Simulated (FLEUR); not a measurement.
## A series of single points on Ti

System: Ti (1 atom in the cell).
Method: Kohn-Sham DFT of a periodic cell, LDA, all-electron, no spin polarisation (FLEUR MaX-R8.1 (later development tree)).

The 5 runs differ only in the geometry, by an even scaling of the cell at fixed fractional positions. The structure derives from an entry of the Crystallography Open Database.

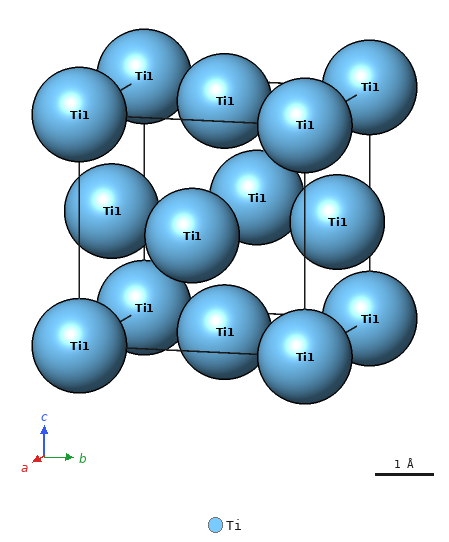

Figure 1. The structure of run 3 (spheres-only view of the cell 4 times as large as that of the calculation, set on its symmetry axes, seen slightly off an axis; atoms are numbered from 1 in the order of the input). An atom can appear more than once, as a periodic image.

**Input of run 3**
```
<?xml version="1.0" encoding="UTF-8" standalone="no"?>
<fleurInput fleurInputVersion="0.39">
   <comment>
      Ti                                                                                                  
   </comment>
   <calculationSetup>
      <cutoffs Kmax="4.1" Gmax="12.7" GmaxXC="12.7" numbands="0"/>
      <scfLoop itmax="60" minDistance="0.00001" maxIterBroyd="15" imix="Anderson" alpha="0.05" precondParam="0.0" spinf="2.0" sdNocoIR="T"/>
      <coreElectrons ctail="T" frcor="F" kcrel="0" coretail_lmax="0"/>
      <xcFunctional name="vwn" relativisticCorrections="F"/>
      <magnetism jspins="1"/>
      <soc l_soc="F" theta="0.0" phi="0.0" spav="F"/>
      <expertModes spex="0" secvar="F"/>
      <geometryOptimization l_f="F" forcealpha="1.0" forcemix="BFGS" epsdisp="0.00001" epsforce="0.00001"/>
      <ldaU l_linMix="F" mixParam="0.05" spinf="1.0"/>
   </calculationSetup>
   <cell>
      <bzIntegration valenceElectrons="12.0" mode="hist" fermiSmearingEnergy="0.00183747">
         <kPointListSelection listName="default-1"/>
         <!-- k-points included here -->
         <xi:include xmlns:xi="http://www.w3.org/2001/XInclude" href="kpts.xml"> </xi:include>
      </bzIntegration>
      <!-- symmetry operations included here -->
      <xi:include xmlns:xi="http://www.w3.org/2001/XInclude" href="sym.xml"> </xi:include>
      <bulkLattice scale="1.0000000000">
         <bravaisMatrix>
            <row-1>    0.0000000000000000     3.8361440329379994     3.8361440329379994</row-1>
            <row-2>    3.8361440329379994     0.0000000000000000     3.8361440329379994</row-2>
            <row-3>    3.8361440329379994     3.8361440329379994     0.0000000000000000</row-3>
         </bravaisMatrix>
      </bulkLattice>
   </cell>
   <atomSpecies>
      <species name="Titanium (Ti)" element="Ti" atomicNumber="22">
         <mtSphere radius="2.46" gridPoints="829" logIncrement="0.015"/>
         <atomicCutoffs lmax="10" lnonsphr="10"/>
         <electronConfig flipSpins="F">
            <coreConfig>(1s1/2) (2s1/2) (2p1/2) (2p3/2)</coreConfig>
            <valenceConfig>(3s1/2) (3p1/2) (3p3/2) (4s1/2) (3d3/2) (3d5/2)</valenceConfig>
            <stateOccupation state="(3d3/2)" spinUp="0.400000" spinDown="0.400000"/>
            <stateOccupation state="(3d5/2)" spinUp="0.600000" spinDown="0.600000"/>
         </electronConfig>
         <energyParameters s="4" p="4" d="3" f="4"/>
         <lo type="SCLO" l="0" n="3" eDeriv="0"/>
         <lo type="SCLO" l="1" n="3" eDeriv="0"/>
         <lo type="SCLO" l="1" n="3" eDeriv="1"/>
         <lo type="SCLO" l="2" n="3" eDeriv="2"/>
         <lo type="SCLO" l="3" n="4" eDeriv="2"/>
      </species>
   </atomSpecies>
   <atomGroups>
      <atomGroup species="Titanium (Ti)">
         <relPos label="                   1">.0000000000 .0000000000 .0000000000</relPos>
         <force calculate="T" relaxXYZ="TTT"/>
      </atomGroup>
   </atomGroups>
   <output dos="F" band="F" slice="F">
      <checks vchk="F" cdinf="F"/>
      <bandDOS minEnergy="-.5*Htr" maxEnergy="0.5*Htr" sigma="0.015" storeEVData="T"/>
      <vacuumDOS vacdos="F" integ="F" star="F" nstars="0" locx1="0.0" locy1="0.0" locx2="0.0" locy2="0.0" nstm="0" tworkf="0.0"/>
      <unfoldingBand unfoldBand="F" supercellX="1" supercellY="1" supercellZ="1"/>
      <plotting iplot="0" polar="F">
         <plot TwoD="T" vec1="  1.0  0.0  0.0" vec2="  0.0  1.0  0.0" vec3="  0.0  0.0  1.0" zero="  0.0  0.0  0.0" file="plot"/>
      </plotting>
      <chargeDensitySlicing numkpt="0" minEigenval="0.0" maxEigenval="0.0" nnne="0" pallst="F"/>
      <specialOutput eonly="F"/>
      <moessbauerParams electricFieldGradient="T" isomerShift="T" coreHyperfine="T" valenceHyperfine="T"/>
      <magneticCircularDichroism mcd="F" energyLo="-10.0" energyUp="0.0"/>
   </output>
  <!-- We include the file relax.xml here to enable relaxations (see documentation) -->
  <xi:include xmlns:xi="http://www.w3.org/2001/XInclude" href="relax.xml"> <xi:fallback/> </xi:include>
</fleurInput>
```

Command:
```bash
inpgen -f crystal.txt -profile fastHighL; fleur_MPI
```

Run 4 has the same physical settings and fractional positions; its lattice vectors (Å) are:
```
   0.000000    2.056714    2.056714
   2.056714    0.000000    2.056714
   2.056714    2.056714    0.000000
```

**Results, with one run withheld**

| run | volume per atom (Å³) | free energy per atom, from the lowest run given (meV) |
| --- | --- | --- |
| 1 | 15.727 | 1.44 |
| 2 | 16.062 | 0.00 |
| 3 | 16.731 | 12.52 |
| 4 | 17.400 | ? |
| 5 | 17.735 | 63.09 |

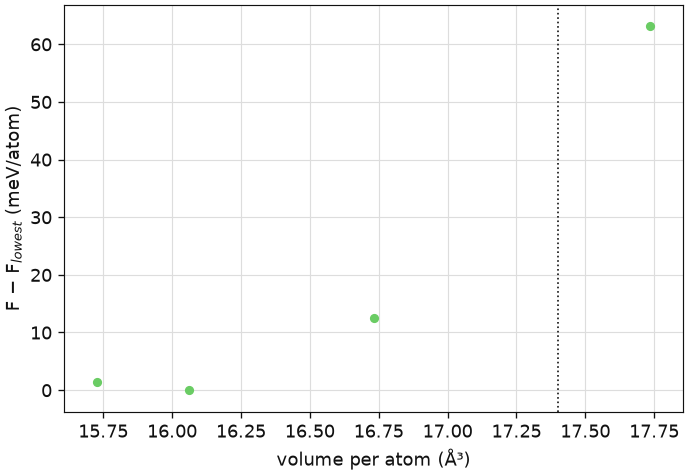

Figure 2. Free energy per atom of the runs given; the dotted line marks run 4.

Estimate the energy of run 4 from the others.

A quadratic polynomial in V^(−2/3) (the Birch–Murnaghan form), fitted to the 4 runs given, misses them by at most 0.03 meV per atom. With x = V^(−2/3) − 0.15408 Å⁻², it reads F = 6.8631 − 3999.1 x + 5.6719e+05 x² (meV per atom). At run 4 it gives 42.55 meV per atom, and the run itself gives 42.51. The fit has its minimum at 15.982 Å³ per atom, where V d²F/dV² gives 126 GPa: the bulk modulus at this level, since symmetry fixes the shape and the positions.

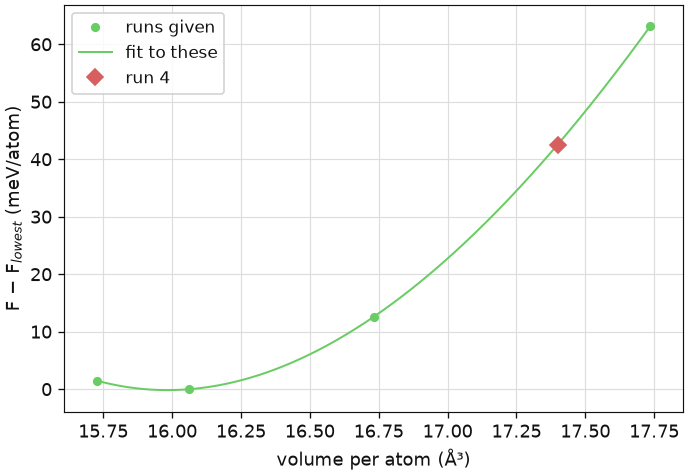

Figure 3. The fit and the withheld run.

**Output (run 4)**
```
Welcome to FLEUR        (www.flapw.de)
      MaX-Release 8.1          (www.max-centre.eu)

 ========== k-point set info ==========
 Selected k-point list: default-1
 k-point list type: mesh
 11 x 11 x 11
 Number of k points: 56

 ------------Calculation Setup---------------------------
 Number of MPI-tasks      :            1
 Number of PE/node        :            1
 Number of OMP-threads    :            1
 Most efficient MPI parallelization for:
           1           2           4           7           8          14          28          56
 Additional eigenvalue parallelization possible
 Number of basis functions:          179
 Approximate size of matrices (H+S) per k-point:         0.000 GB
 --------------------------------------------------------

 Iteration:     1   Distance:       7.35043490 me/bohr^3

 Iteration:     2   Distance:       6.54305951 me/bohr^3

 Iteration:     3   Distance:       2.58254146 me/bohr^3

 Iteration:     4   Distance:       1.55372507 me/bohr^3

 Iteration:     5   Distance:       0.26966366 me/bohr^3

 Iteration:     6   Distance:       0.13579902 me/bohr^3

 Iteration:     7   Distance:       0.02785303 me/bohr^3

 Iteration:     8   Distance:       0.00217602 me/bohr^3

 Iteration:     9   Distance:       0.00088883 me/bohr^3

 Iteration:    10   Distance:       0.00004555 me/bohr^3

 Iteration:    11   Distance:       0.00001839 me/bohr^3

 Iteration:    12   Distance:       0.00000143 me/bohr^3

 ********************************************************************
 Run finished successfully
 Stop message:
   all done
 ********************************************************************
```

Timing: 5 timed runs behind this (LDA equation of state) needed 12 to 14 s of wall time each (median 13 s), on one thread of AMD EPYC 7R43 (Zen 3). The hosts were shared with other jobs, which can slow a run.
